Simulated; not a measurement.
**CH5Cl2HfNO: one molecule under many settings**

How do the results and run time of CH5Cl2HfNO respond when the settings are drawn wide?

Method: the settings change from run to run; program: unnamed code, Gaussian basis.

## 1. The geometry

An earlier PBE0-D4 in a triple-zeta def2 set relaxation fixed the geometry. Hf takes a core potential in def2 sets; no spin-orbit term is included.

SMILES `C[NH][Hf]([OH])([Cl])[Cl]`, 11 atoms, charge 0, spin multiplicity 1.

Atoms are counted from 1 here; the program's logs count them from 0.

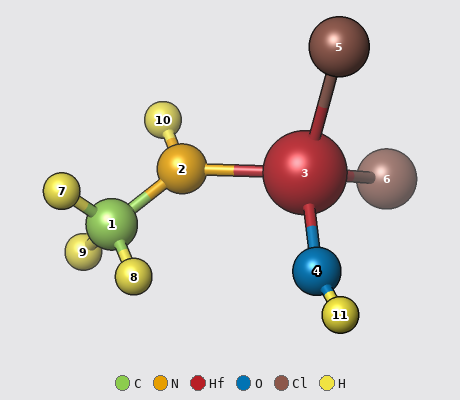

The structure; carbon green, nitrogen amber, hafnium red, oxygen blue, chlorine brown, hydrogen yellow; atoms are numbered from 1 in the order of the file.

## 2. RPBE/def2-TZVPD

Set apart from the defaults: D4 dispersion.

File in.yaml:

```yaml
crystal:
  periodic: [false, false, false]
  atoms:
    - {symbol: C, position_ang: [0.591768, -0.621146, 1.535745]}
    - {symbol: N, position_ang: [0.645153, 0.416976, 0.524823]}
    - {symbol: Hf, position_ang: [-0.341385, 0.657813, -1.201109]}
    - {symbol: O, position_ang: [-1.491491, -0.850385, -1.331565]}
    - {symbol: Cl, position_ang: [1.233963, 0.760261, -2.961933]}
    - {symbol: Cl, position_ang: [-1.525126, 2.703313, -1.113636]}
    - {symbol: H, position_ang: [1.558412, -1.122257, 1.657911]}
    - {symbol: H, position_ang: [-0.138138, -1.379941, 1.247572]}
    - {symbol: H, position_ang: [0.289102, -0.225503, 2.511585]}
    - {symbol: H, position_ang: [1.318376, 1.133670, 0.776179]}
    - {symbol: H, position_ang: [-2.140624, -1.472801, -1.645563]}
basis:
  gaussian: {orbitals: def2-TZVPD}
hamiltonian: {xc: {name: RPBE}, dispersion: d4}
output: {forces: true}
```

Run with:

```
$ dft run in.yaml --threads 2 --pin off --events-out ev --progress --plain --max-ram 32768MiB --backend cuda --devices 0, --max-vram 18GiB
```

Log, cut to the lines that bear on the results:

```text
Functional definition: RPBE
  name "RPBE"
  cite "Hammer, Hansen & Nørskov, Phys. Rev. B 59, 7413 (1999) doi:10.1103/PhysRevB.59.7413"
  cite "Perdew, Burke & Ernzerhof, Phys. Rev. Lett. 77, 3865 (1996) doi:10.1103/PhysRevLett.77.3865"
[...]
1719 factors; their error is unknown
[...]
mean field -31016.75425582 eV, -1139.8446949903 hartree, gradient 6.2e-5 eV, S^2 0.000000; 0 other end points of the search recorded, 0 dependent functions left out
[...]
reference -31016.75433472 eV, -1139.8446978896 hartree; 36, 36 occupied and 258, 258 virtual orbitals, 1719 factors
Total energy: -31017.52084565 eV, -1139.8728666470 hartree
Atom 0 at     0.591768    -0.621146     1.535745 Å, force    -0.013070    -0.162440     0.151688 eV/Å
Atom 1 at     0.645153     0.416976     0.524823 Å, force    -0.050419     0.062742    -0.141385 eV/Å
Atom 2 at    -0.341385     0.657813    -1.201109 Å, force     0.066049     0.246975    -0.157965 eV/Å
Atom 3 at    -1.491491    -0.850385    -1.331565 Å, force     0.072649    -0.077573     0.189050 eV/Å
Atom 4 at     1.233963     0.760261    -2.961933 Å, force     0.200368     0.010160    -0.209927 eV/Å
Atom 5 at    -1.525126     2.703313    -1.113636 Å, force    -0.142184     0.251340     0.020006 eV/Å
Atom 6 at     1.558412    -1.122257     1.657911 Å, force     0.249611    -0.140195     0.051338 eV/Å
Atom 7 at    -0.138138    -1.379941     1.247572 Å, force    -0.174676    -0.189640    -0.060831 eV/Å
Atom 8 at     0.289102    -0.225503     2.511585 Å, force    -0.072670     0.087026     0.267970 eV/Å
Atom 9 at     1.318376     1.133670     0.776179 Å, force     0.259209     0.278232     0.093797 eV/Å
Atom 10 at    -2.140624    -1.472801    -1.645563 Å, force    -0.394867    -0.366626    -0.203741 eV/Å
Dipole moment:    -0.095956    -0.542388     0.426725 e Å
```

It took 9.5 s on 1 × H100 (card shared with other runs) with 2 threads of AMD EPYC 7R13, shared host.

Largest force 0.576 eV/Å, dipole 3.35 D.

## 3. CAM-B3LYP/def2-TZVPD

This run has coordinates scaled by 1.05, a grid of angular degree 47, D4 dispersion.

File in.yaml:

```yaml
crystal:
  periodic: [false, false, false]
  atoms:
    - {symbol: C, position_ang: [0.621356, -0.652203, 1.612532]}
    - {symbol: N, position_ang: [0.677411, 0.437825, 0.551064]}
    - {symbol: Hf, position_ang: [-0.358454, 0.690704, -1.261165]}
    - {symbol: O, position_ang: [-1.566065, -0.892905, -1.398143]}
    - {symbol: Cl, position_ang: [1.295662, 0.798275, -3.110029]}
    - {symbol: Cl, position_ang: [-1.601383, 2.838478, -1.169318]}
    - {symbol: H, position_ang: [1.636332, -1.178370, 1.740807]}
    - {symbol: H, position_ang: [-0.145045, -1.448938, 1.309951]}
    - {symbol: H, position_ang: [0.303557, -0.236779, 2.637165]}
    - {symbol: H, position_ang: [1.384295, 1.190354, 0.814988]}
    - {symbol: H, position_ang: [-2.247655, -1.546441, -1.727841]}
basis:
  gaussian: {orbitals: def2-TZVPD, final_grid: {core_spheres: 20, valence_spheres: 16, degree: 47}}
hamiltonian: {xc: {name: CAM-B3LYP}, dispersion: d4}
output: {forces: true}
```

Launched as before.

Log, cut to the lines that bear on the results:

```text
Functional definition: CAM-B3LYP
  name "CAM-B3LYP"
  cite "Yanai, Tew & Handy, Chem. Phys. Lett. 393, 51 (2004) doi:10.1016/j.cplett.2004.06.011"
  cite "Iikura, Tsuneda, Yanai & Hirao, J. Chem. Phys. 115, 3540 (2001) doi:10.1063/1.1383587"
  cite "Becke, Phys. Rev. A 38, 3098 (1988) doi:10.1103/PhysRevA.38.3098"
  cite "Lee, Yang & Parr, Phys. Rev. B 37, 785 (1988) doi:10.1103/PhysRevB.37.785"
  cite "Vosko, Wilk & Nusair, Can. J. Phys. 58, 1200 (1980) doi:10.1139/p80-159"
[...]
  # Exact exchange under (alpha + beta erf(omega r))/r, Becke's under what is left of 1/r.
[...]
1789 factors; their error is unknown
602 factors; integrals over basis functions are off by at most 3.7e-5 eV
[...]
mean field -31014.94059386 eV, -1139.7780441425 hartree, gradient 3.4e-5 eV, S^2 0.000000; 0 other end points of the search recorded, 0 dependent functions left out
[...]
Atom 1 at     0.677411     0.437825     0.551064 Å, force     0.131051     0.220466    -0.037871 eV/Å
Atom 2 at    -0.358454     0.690704    -1.261165 Å, force    -0.187766    -0.892270     0.661513 eV/Å
Atom 3 at    -1.566065    -0.892905    -1.398143 Å, force     0.032523     0.493740    -0.470886 eV/Å
Atom 4 at     1.295662     0.798275    -3.110029 Å, force    -1.022888    -0.049442     1.122126 eV/Å
Atom 5 at    -1.601383     2.838478    -1.169318 Å, force     0.766945    -1.309792    -0.076546 eV/Å
Atom 6 at     1.636332    -1.178370     1.740807 Å, force    -1.462030     0.845920    -0.262893 eV/Å
Atom 7 at    -0.145045    -1.448938     1.309951 Å, force     1.114814     1.237285     0.357578 eV/Å
Atom 8 at     0.303557    -0.236779     2.637165 Å, force     0.467354    -0.517560    -1.560639 eV/Å
Atom 9 at     1.384295     1.190354     0.814988 Å, force    -1.263973    -1.407591    -0.407276 eV/Å
Atom 10 at    -2.247655    -1.546441    -1.727841 Å, force     1.470356     1.456152     0.662488 eV/Å
Dipole moment:    -0.100933    -0.579539     0.458259 e Å
```

Run time: 9 s. Hardware: 1 × H100 (card shared with other runs) with 2 threads of AMD EPYC 7R13, shared host.

Largest force 2.173 eV/Å, dipole 3.58 D.

## 4. SPW92/def2-mTZVPP

Options: high accuracy.

File in.yaml:

```yaml
crystal:
  periodic: [false, false, false]
  atoms:
    - {symbol: C, position_ang: [0.591768, -0.621146, 1.535745]}
    - {symbol: N, position_ang: [0.645153, 0.416976, 0.524823]}
    - {symbol: Hf, position_ang: [-0.341385, 0.657813, -1.201109]}
    - {symbol: O, position_ang: [-1.491491, -0.850385, -1.331565]}
    - {symbol: Cl, position_ang: [1.233963, 0.760261, -2.961933]}
    - {symbol: Cl, position_ang: [-1.525126, 2.703313, -1.113636]}
    - {symbol: H, position_ang: [1.558412, -1.122257, 1.657911]}
    - {symbol: H, position_ang: [-0.138138, -1.379941, 1.247572]}
    - {symbol: H, position_ang: [0.289102, -0.225503, 2.511585]}
    - {symbol: H, position_ang: [1.318376, 1.133670, 0.776179]}
    - {symbol: H, position_ang: [-2.140624, -1.472801, -1.645563]}
basis:
  gaussian: {orbitals: def2-mTZVPP}
hamiltonian: {xc: {name: SPW92}}
accuracy: high
```

Run with:

```
$ dft run in.yaml --threads 2 --pin off --events-out ev --progress --plain --max-ram 32768MiB --backend cpu
```

Log:

```text
Functional definition: SPW92
  name "SPW92"
  cite "Dirac, Proc. Camb. Phil. Soc. 26, 376 (1930) doi:10.1017/S0305004100016108"
  cite "Slater, Phys. Rev. 81, 385 (1951) doi:10.1103/PhysRev.81.385"
  cite "Perdew & Wang, Phys. Rev. B 45, 13244 (1992) doi:10.1103/PhysRevB.45.13244"
  exchange = slater_x
  correlation = pw_c
3661 factors; integrals over basis functions are off by at most 9.8e-8 eV
mean field evaluation 1: about -30876.1992 eV, gradient 1.0e2 eV
mean field evaluation 2: about -30695.6064 eV, gradient 2.8e2 eV
mean field evaluation 4: about -30893.6314 eV, gradient 3.0e1 eV
mean field evaluation 8: about -30895.7296 eV, gradient 6.9e-1 eV
mean field evaluation 16: about -30895.7283 eV, gradient 4.4e-4 eV
mean field -30895.72827741 eV, -1135.3970723179 hartree, gradient 2.0e-8 eV, S^2 0.000000; 0 other end points of the search recorded, 0 dependent functions left out
reference -30895.72828138 eV, -1135.3970724640 hartree; 36, 36 occupied and 146, 146 virtual orbitals, 3661 factors
Total energy: -30895.72828138 eV, -1135.3970724640 hartree
```

Run time: 17 s. Hardware: 2 threads of AMD EPYC 7R13, shared host.

## 5. LC-wPBE/def2-TZVP

This run has coordinates scaled by 0.96, relativity set to scalar.

File in.yaml:

```yaml
crystal:
  periodic: [false, false, false]
  atoms:
    - {symbol: C, position_ang: [0.568097, -0.596300, 1.474315]}
    - {symbol: N, position_ang: [0.619347, 0.400297, 0.503830]}
    - {symbol: Hf, position_ang: [-0.327730, 0.631500, -1.153065]}
    - {symbol: O, position_ang: [-1.431831, -0.816370, -1.278302]}
    - {symbol: Cl, position_ang: [1.184605, 0.729851, -2.843456]}
    - {symbol: Cl, position_ang: [-1.464121, 2.595180, -1.069090]}
    - {symbol: H, position_ang: [1.496075, -1.077367, 1.591595]}
    - {symbol: H, position_ang: [-0.132613, -1.324743, 1.197669]}
    - {symbol: H, position_ang: [0.277538, -0.216483, 2.411122]}
    - {symbol: H, position_ang: [1.265641, 1.088323, 0.745132]}
    - {symbol: H, position_ang: [-2.054999, -1.413889, -1.579740]}
basis:
  gaussian: {orbitals: def2-TZVP}
hamiltonian: {xc: {name: LC-wPBE}, pseudopotentials: {relativity: scalar}}
output: {forces: true}
```

The command is unchanged.

Log, cut to the lines that bear on the results:

```text
Functional definition: LC-wPBE
  name "LC-wPBE"
  cite "Vydrov & Scuseria, J. Chem. Phys. 125, 234109 (2006) doi:10.1063/1.2409292"
  cite "Heyd & Scuseria, J. Chem. Phys. 120, 7274 (2004) doi:10.1063/1.1668634"
  cite "Ernzerhof & Perdew, J. Chem. Phys. 109, 3313 (1998) doi:10.1063/1.476928"
  cite "Perdew, Burke & Ernzerhof, Phys. Rev. Lett. 77, 3865 (1996) doi:10.1103/PhysRevLett.77.3865"
  parent pbe
[...]
1563 factors; their error is unknown
468 factors; integrals over basis functions are off by at most 2.9e-5 eV
[...]
mean field -31078.82508501 eV, -1142.1257558898 hartree, gradient 2.3e-5 eV, S^2 0.000000; 0 other end points of the search recorded, 0 dependent functions left out
[...]
reference -31078.82508502 eV, -1142.1257558901 hartree; 36, 36 occupied and 201, 201 virtual orbitals, 1563 factors
Total energy: -31078.82508502 eV, -1142.1257558901 hartree
Relativity: scalar
[...]
Atom 1 at     0.619347     0.400297     0.503830 Å, force     0.009424     0.077695    -0.067063 eV/Å
Atom 2 at    -0.327730     0.631500    -1.153065 Å, force     0.389438     1.152597    -0.627332 eV/Å
Atom 3 at    -1.431831    -0.816370    -1.278302 Å, force    -0.201594    -0.732414     0.467746 eV/Å
Atom 4 at     1.184605     0.729851    -2.843456 Å, force     1.248504     0.050129    -1.411172 eV/Å
Atom 5 at    -1.464121     2.595180    -1.069090 Å, force    -0.970367     1.612523     0.075844 eV/Å
Atom 6 at     1.496075    -1.077367     1.591595 Å, force     1.412650    -0.814748     0.244385 eV/Å
Atom 7 at    -0.132613    -1.324743     1.197669 Å, force    -1.091943    -1.234757    -0.326739 eV/Å
Atom 8 at     0.277538    -0.216483     2.411122 Å, force    -0.457125     0.505593     1.501808 eV/Å
Atom 9 at     1.265641     1.088323     0.745132 Å, force     1.323637     1.468241     0.431503 eV/Å
Atom 10 at    -2.054999    -1.413889    -1.579740 Å, force    -1.700695    -1.706642    -0.742973 eV/Å
Dipole moment:    -0.120702    -0.538433     0.385597 e Å
```

It took 14 s on 2 threads of AMD EPYC 7R13, shared host.

Largest force 2.521 eV/Å, dipole 3.23 D.

(Continued in part 2 of 2.)
